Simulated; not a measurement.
**SrWO4: single-point calculation (part 1 of 2)**

SrWO4 (12 atoms in the cell), computed with DFT, PBE0, plane waves, PAW, no spin polarisation.

The structure derives from a Materials Project entry. The geometry comes from this level: r2SCAN. Figures and captions count atoms from 1; the log counts them from 0 in places.

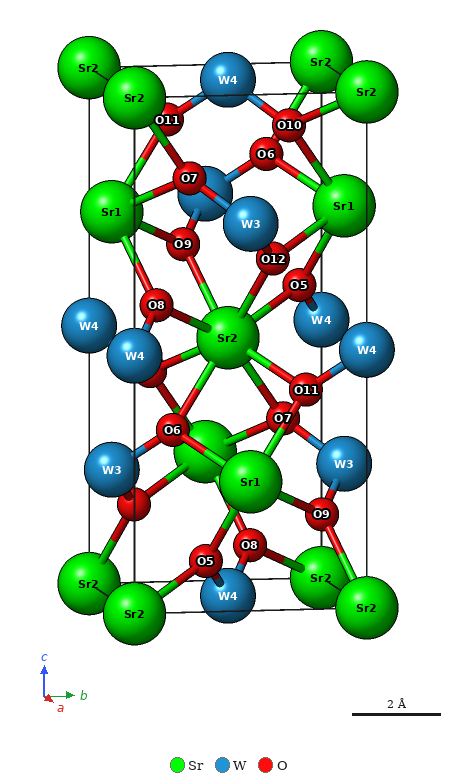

The input geometry (ball-and-stick view of the cell 2 times as large as that of the calculation, set on its symmetry axes, seen slightly off an axis; atoms are numbered from 1 in the order of the input).

Summary

| quantity | value |
| --- | --- |
| outcome | converged |
| space group (tolerance 0.01 Å) | I4₁/a (88) |
| electrons treated | 96 |
| free energy | −32410.0963 eV |
| Fermi energy | 5.071 eV |
| gap on the k-point mesh | 6.85 eV |
| pressure | −1.04 GPa |
| largest force (length of the vector) | 0.429 eV/Å |
| hardware | 8 threads of AMD EPYC (Zen 3), 32 GiB of memory available, shared host |
| wall time | 1.7 min (CPU time 11 min) |
| peak memory | 4 GiB |

Notes

The program warns: the exchange loop's threshold is looser than advised for the stress; the SCF threshold is looser than advised for the printed stress. Spin–orbit coupling is left out, which matters for W.

Input file
```yaml
crystal:
  lattice:
    - [-2.7153291928, 2.7153291928, 5.9674577626]
    - [2.7153291928, -2.7153291928, 5.9674577626]
    - [2.7153291928, 2.7153291928, -5.9674577626]
  atoms:
    - { symbol: Sr, position: [0.75, 0.25, 0.5] }
    - { symbol: Sr, position: [0.0, 0.0, 0.0] }
    - { symbol: W, position: [0.25, 0.75, 0.5] }
    - { symbol: W, position: [0.5, 0.5, 0.0] }
    - { symbol: O, position: [0.4414623272, 0.8176662413, 0.0939346247] }
    - { symbol: O, position: [0.5676662413, 0.9737316166, 0.8762039141] }
    - { symbol: O, position: [0.0975277025, 0.6914623272, 0.1237960859] }
    - { symbol: O, position: [0.7237316166, 0.3475277025, 0.9060653753] }
    - { symbol: O, position: [0.0262683834, 0.9024722975, 0.5939346247] }
    - { symbol: O, position: [0.6524722975, 0.5585376728, 0.3762039141] }
    - { symbol: O, position: [0.1823337587, 0.2762683834, 0.6237960859] }
    - { symbol: O, position: [0.3085376728, 0.4323337587, 0.4060653753] }
kpoints:
  mp_grid: { grid: [4, 4, 4] }
  band_path:
    path:
      - [0.0, 0.0, 0.0]
      - [0.0, 0.0, 0.5]
      - [0.25, 0.25, 0.25]
      - [0.0, 0.5, 0.0]
      - [0.5, 0.5, -0.5]
      - [0.3017614315, 0.6982385685, -0.3017614315]
      - [-0.3017614315, 0.3017614315, 0.3017614315]
      - [-0.103522863, 0.103522863, 0.5]
      - [0.5, 0.5, -0.103522863]
    npoints: 1
hamiltonian:
  xc: pbe0
scf:
  occupations: { method: fixed }
  n_extra_bands: 7
output:
  forces: true
  stress: true
  eigenvalues: true
  write_density: true
  write_potential: true
  elf: true
  volumetric_format: npy
```

Command:
```bash
dft run input.yaml --threads 8 --pin off --max-ram 20275MiB --backend cpu --events-out ev --progress --plain --runs-dir out
```

Log
```
Warning: output.stress: scf.convergence.dr2_threshold = 1e-7 eV (the SCF's general default) is looser than the 1.2e-9 eV advised for a printed stress (1e-10 eV for each atom of the cell: 12). What an SCF threshold leaves in a stress goes as its square root, and in the free energy as the threshold itself, and one threshold admits the most on a small cell: of the crystals measured, under no hybrid functional and no lock of the moments, on runs that ended without the residual-converged pass, on stresses that held no estimate of that error, the worst erred by over 100 MPa in a component at 1e-7 eV an atom and by under 5 at 1e-10. Set scf.convergence.dr2_threshold to 1.2e-9 eV or tighter. The threshold is an SCF's pass mark: one that does not reach it within its budget of iterations ends unconverged, or closes short of it on a stop that the run arms, and scf.convergence.dr2_threshold's page says what that costs each kind of run
Warning: output.stress: scf.exx.energy_threshold = 1e-6 eV is looser than the 1.2e-7 eV advised for a stress under a hybrid functional (1e-8 eV for each atom of the cell: 12). Every SCF of the exchange loop can meet its threshold on dr2 while the loop round them stops early: no threshold on dr2 bounds what that leaves in the stress. Set scf.exx.energy_threshold to 1.2e-7 eV or tighter. The threshold is the loop's pass mark: a loop that does not reach it within its budget of cycles ends unconverged, and scf.exx.energy_threshold's page has the law
scf.n_extra_bands = 7 over 48 filled bands (N_el = 96.0): the run solves 55 bands
Engine: dft, x86_64-unknown-linux-gnu
Pseudopotentials: kind: paw
Pseudopotential: Sr, paw, valence charge 10, recommended cutoff 420 eV (normal), Sr.paw
Pseudopotential: W, paw, valence charge 14, recommended cutoff 420 eV (normal), W.paw
Pseudopotential: O, paw, valence charge 6, recommended cutoff 420 eV (normal), O.paw
Functional definition: PBE0
  parameter a = 0.25
  parameter kappa = 0.804
  parameter beta = 0.06672455060314922
  exchange = (1 - a)*pbe_x(kappa = kappa, mu = beta*pi^2/3) + a*exact_x
  correlation = pbe_c(beta = beta)
davidson cushion auto → on  (no smearing: the cushion is to keep the highest requested band from converging to the state above it; pin scf.eigensolver.cushion to override)
Crystal: 12 atoms, lattice volume = 175.993 Å³
Basis set: ecut = 420 eV, 3435 PW (Γ), exchange–correlation on 96×96×96 points (8 copies of the dense FFT grid, shifted against one another)
Bands: 55, of which v1, the nominal top of the filled ones, is band 48 counted from 1 (47 counted from 0)
Symmetry: 8 space group operations
Space group: I41/a (ITA 88), of the structure as read, at distance tolerance 5.6e-5 Å
k-points: 14 of 64
Non-local potential: Sr, projectors of the file, l = 0: 3, l = 1: 2, l = 2: 2
Non-local potential: W, projectors of the file, l = 0: 3, l = 1: 2, l = 2: 2, l = 3: 1
Non-local potential: O, projectors of the file, l = 0: 2, l = 1: 2, l = 2: 1
PAW form: soft (Blöchl's): semilocal exchange-correlation on the pseudo side does not see the compensation charge
PAW frozen core: Sr, regenerated for the run's functional, and the local potential with it (the file was generated under x = pbe(κ = 0.804, μ = 0.2195149727645171), c = pbe(β = 0.06672455060314922))
PAW frozen core: W, regenerated for the run's functional, and the local potential with it (the file was generated under x = pbe(κ = 0.804, μ = 0.2195149727645171), c = pbe(β = 0.06672455060314922))
PAW frozen core: O, regenerated for the run's functional, and the local potential with it (the file was generated under x = pbe(κ = 0.804, μ = 0.2195149727645171), c = pbe(β = 0.06672455060314922))
PAW one-centre angular grid: Sr, 110 points (default); XC on 64 Gauss nodes
PAW one-centre angular grid: W, 590 points (default); XC on 64 Gauss nodes
PAW one-centre angular grid: O, 110 points (default); XC on 64 Gauss nodes
Initial density: superposition of atomic densities (neutral atoms: chi_scale 0, normalization atom), corrected by the library's trained network
Initial wavefunctions: pseudopotential atomic-orbital guess
Functional: x = pbe(κ = 0.804, μ = 0.2195149727645171), c = pbe(β = 0.06672455060314922), warm-up for x = 0.75 pbe(κ = 0.804, μ = 0.2195149727645171) + 0.25 exact, c = pbe(β = 0.06672455060314922)
SCF iter   1: F=—  HF=-32409.999353 eV  |F-HF|=—  |Δ(HF+E_count)|=         —  Δρ=4.23e-3  dr2=4.54e-2  ethr=1.77e-3  ⟨swp⟩=8.6  Hψ=3787  notcnv=0
preconditioner: auto → none  [insulator: Δε(μ)=4.640 eV  Ē_g=12.559 eV  n_scr=36 (ndim 8)  ℏωp=24.4 eV  f_vac=0.051]
SCF iter   2: F=—  HF=-32410.010293 eV  |F-HF|=—  |Δ(HF+E_count)|=   1.09e-2  Δρ=5.71e-3  dr2=7.76e-2  ethr=4.73e-5  ⟨swp⟩=4.9  Hψ=2507  notcnv=0  defer=2
iter 3 solved again at ethr=2.16e-7 eV; its pass at ethr=4.73e-5 eV (dr2=2.08e-4 eV) is discarded
SCF iter   3: F=-32409.995331 eV  HF=-32409.995113 eV  |F-HF|=2.17e-4  |Δ(HF+E_count)|=   1.52e-2  Δρ=5.35e-4  dr2=2.29e-4  ethr=2.16e-7  ⟨swp⟩=5.6  Hψ=4547  notcnv=0  defer=1
SCF 1 stopped early in 3 iterations: F = -32409.995331 eV  dr2 = 2.29e-4
  greatest PAW one-centre occupation: 0.999 electrons in one spin orbital (limit 2), on the W atom at site 3 (counted from 0), in its partial waves of l = 0
Initial density: handed on by an earlier stage of this run
Initial wavefunctions: those handed on with the density
Functional: x = 0.75 pbe(κ = 0.804, μ = 0.2195149727645171) + 0.25 exact, c = pbe(β = 0.06672455060314922)
Frozen-core exchange: fock
SCF iter   1: F=—  HF=-32410.170359 eV  |F-HF|=—  |Δ(HF+E_count)|=         —  Δρ=1.22e-2  dr2=4.62e-1  ethr=2.39e-6  ⟨swp⟩=7.5  Hψ=4135  notcnv=0
preconditioner: auto → none  [insulator: Δε(μ)=7.155 eV  Ē_g=15.546 eV  n_scr=36 (ndim 8)  ℏωp=24.4 eV  f_vac=0.051]
SCF iter   2: F=—  HF=-32410.110793 eV  |F-HF|=—  |Δ(HF+E_count)|=   5.96e-2  Δρ=1.14e-2  dr2=2.92e-1  ethr=2.39e-6  ⟨swp⟩=7.2  Hψ=3757  notcnv=0  defer=2
SCF iter   3: F=—  HF=-32410.047695 eV  |F-HF|=—  |Δ(HF+E_count)|=   6.31e-2  Δρ=2.80e-3  dr2=1.34e-2  ethr=2.39e-6  ⟨swp⟩=5.2  Hψ=3124  notcnv=0
SCF iter   4: F=—  HF=-32410.097574 eV  |F-HF|=—  |Δ(HF+E_count)|=   4.99e-2  Δρ=1.89e-3  dr2=8.18e-3  ethr=2.39e-6  ⟨swp⟩=4.0  Hψ=2787  notcnv=0
SCF iter   5: F=—  HF=-32410.095461 eV  |F-HF|=—  |Δ(HF+E_count)|=   2.11e-3  Δρ=4.08e-4  dr2=2.13e-4  ethr=2.39e-6  ⟨swp⟩=3.1  Hψ=2191  notcnv=0
SCF iter   6: F=—  HF=-32410.096543 eV  |F-HF|=—  |Δ(HF+E_count)|=   1.08e-3  Δρ=2.43e-4  dr2=7.73e-5  ethr=1.11e-7  ⟨swp⟩=4.5  Hψ=2573  notcnv=0
SCF iter   7: F=-32410.096523 eV  HF=-32410.096524 eV  |F-HF|=4.58e-7  |Δ(HF+E_count)|=   1.94e-5  Δρ=3.12e-5  dr2=3.47e-6  ethr=7.75e-8  ⟨swp⟩=3.0  Hψ=1860  notcnv=0
SCF 2 stopped early in 7 iterations: F = -32410.096523 eV  dr2 = 3.47e-6
  Residual-converged pass: ⟨swp⟩=5.0  Hψ=2753  notcnv=0  max |occ|·‖R‖ = 6.4e-6 eV (tolerance 6.7e-6 eV)  dr2=3.38e-6  dr2_onsite=1.57e-7  max |Δocc| = 0.0e0
  greatest PAW one-centre occupation: 0.998 electrons in one spin orbital (limit 2), on the W atom at site 3 (counted from 0), in its partial waves of l = 0
hybrid outer 1: dexx = +5.984e-2 eV, tail = 9.27e-5 eV
Frozen-core exchange: fock
SCF iter   1: F=—  HF=-32410.096258 eV  |F-HF|=—  |Δ(HF+E_count)|=         —  Δρ=6.77e-5  dr2=6.75e-6  ethr=4.83e-7  ⟨swp⟩=3.4  Hψ=1790  notcnv=0
preconditioner: auto → none  [insulator: Δε(μ)=6.852 eV  Ē_g=15.345 eV  n_scr=36 (ndim 8)  ℏωp=24.4 eV  f_vac=0.055]
SCF iter   2: F=—  HF=-32410.096257 eV  |F-HF|=—  |Δ(HF+E_count)|=   7.00e-7  Δρ=2.98e-5  dr2=8.08e-7  ethr=6.20e-9  ⟨swp⟩=4.8  Hψ=2438  notcnv=0
SCF iter   3: F=—  HF=-32410.096259 eV  |F-HF|=—  |Δ(HF+E_count)|=   1.64e-6  Δρ=1.44e-5  dr2=1.58e-7  ethr=6.26e-10  ⟨swp⟩=6.3  Hψ=2451  notcnv=0  defer=3
SCF iter   4: F=—  HF=-32410.096259 eV  |F-HF|=—  |Δ(HF+E_count)|=   6.41e-8  Δρ=1.82e-6  dr2=1.23e-8  ethr=1.49e-10  ⟨swp⟩=3.9  Hψ=2286  notcnv=0
SCF iter   5: F=—  HF=-32410.096259 eV  |F-HF|=—  |Δ(HF+E_count)|=   8.58e-8  Δρ=2.57e-6  dr2=6.57e-9  ethr=5.68e-12  ⟨swp⟩=7.2  Hψ=2920  notcnv=0
SCF iter   6: F=-32410.096259 eV  HF=-32410.096259 eV  |F-HF|=5.35e-10  |Δ(HF+E_count)|=   6.29e-9  Δρ=1.13e-6  dr2=8.09e-10  ethr=5.26e-12  ⟨swp⟩=6.2  Hψ=2111  notcnv=0  defer=44
SCF 3 converged in 6 iterations: F = -32410.096259 eV  dr2 = 8.09e-10
  Residual-converged pass: ⟨swp⟩=3.0  Hψ=1751  notcnv=0  max |occ|·‖R‖ = 1.1e-6 eV (tolerance 1.1e-6 eV)  dr2=8.11e-10  dr2_onsite=1.04e-10  max |Δocc| = 0.0e0
hybrid outer 2: dexx = +2.737e-6 eV, tail = 3.33e-8 eV, Δε = 1.82e-3 eV (about 3.97e-5 eV left of the loop's levels), ΔF = 1.83e-2 eV/Å (tail 1.78e-3)
Frozen-core exchange: fock
SCF iter   1: F=—  HF=-32410.096259 eV  |F-HF|=—  |Δ(HF+E_count)|=         —  Δρ=2.98e-6  dr2=4.85e-9  ethr=1.74e-10  ⟨swp⟩=6.9  Hψ=2130  notcnv=0
preconditioner: auto → none  [insulator: Δε(μ)=6.851 eV  Ē_g=15.344 eV  n_scr=36 (ndim 8)  ℏωp=24.4 eV  f_vac=0.055]
SCF iter   2: F=-32410.096259 eV  HF=-32410.096259 eV  |F-HF|=2.47e-10  |Δ(HF+E_count)|=   1.41e-9  Δρ=6.98e-7  dr2=5.05e-10  ethr=4.89e-12  ⟨swp⟩=3.6  Hψ=2151  notcnv=0
SCF 4 converged in 2 iterations: F = -32410.096259 eV  dr2 = 5.05e-10
  Residual-converged pass: ⟨swp⟩=3.0  Hψ=1962  notcnv=0  max |occ|·‖R‖ = 8.2e-7 eV (tolerance 8.7e-7 eV)  dr2=5.09e-10  dr2_onsite=3.13e-11  max |Δocc| = 0.0e0
```

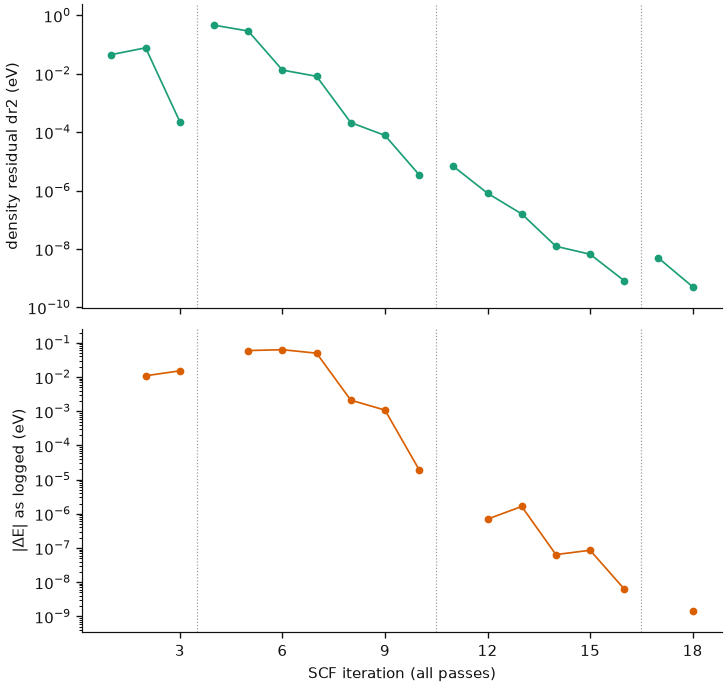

Convergence of the self-consistent field: density residual dr2 and size of the energy change against the SCF iteration. The run starts with a semilocal functional; after that each stretch between dotted lines is one SCF of the hybrid functional between two exact rebuilds of the exchange operator by the outer loop. Early passes are stopped at a loose threshold. The passes take 3, 7, 6 and 2 iterations.

```
hybrid outer 3: dexx = +1.240e-9 eV, tail = 1.09e-9 eV, Δε = 2.81e-5 eV (about 5.58e-6 eV left of the loop's levels), ΔF = 8.09e-5 eV/Å (tail 2.35e-4)
NSCF: frozen V_eff on 9 k-points
hybrid SCF converged: 3 outer / 15 inner (+3 warm-up), last move |dexx| = 1.24e-9 eV, tail = 1.09e-9 eV
Stability not checked: this state was not tested for a lower state beside it, because the functional holds exact exchange (a hybrid, or Hartree-Fock), whose exchange loop this test does not read (fock_operator; see scf.lower_state_search)
Free energy (F): -32410.096259 eV
Frozen-core exchange: fock
Harris-Foulkes:  -32410.096259 eV  (|F-HF|=2.47e-10)
Internal energy: -32410.096259 eV  (E = F + TS)
E sigma→0 (E₀):  -32410.096259 eV
Fermi energy:    5.071218 eV
--- Per-component energies (eV) ---
  E_band       = -992.560058
  E_kinetic    = 2790.350691
  E_local      = -6760.713007  (includes V_loc(G=0)·N_el)
  E_nonlocal   = 779.036976
  E_hartree    = 2296.375855
  E_xc         = -1132.345052
  E_vxc        = -1197.605437  (∫ρ·V_xc dr)
  E_exx        = -322.243512  (= α·E_x^exact, valence–valence)
  E_paw        = -23791.022476  (= ΣΔE_a)
  E_vpaw       = -551.913689  (= ΣTr[D̂ρ^β])
  E_aug_tail   = 0.019362  (compensation charges beyond the density's cutoff)
  E_ewald      = -6262.757306
  E_core_change = -6.797792  (= ΣΔE_core)
  E_smearing   = -0.000000  (= −TS)
  E_closure    = 0.000001  (closes the sum)
  Σ components = -32410.096259   (vs F -32410.096259, Δ=0.00e0)
```
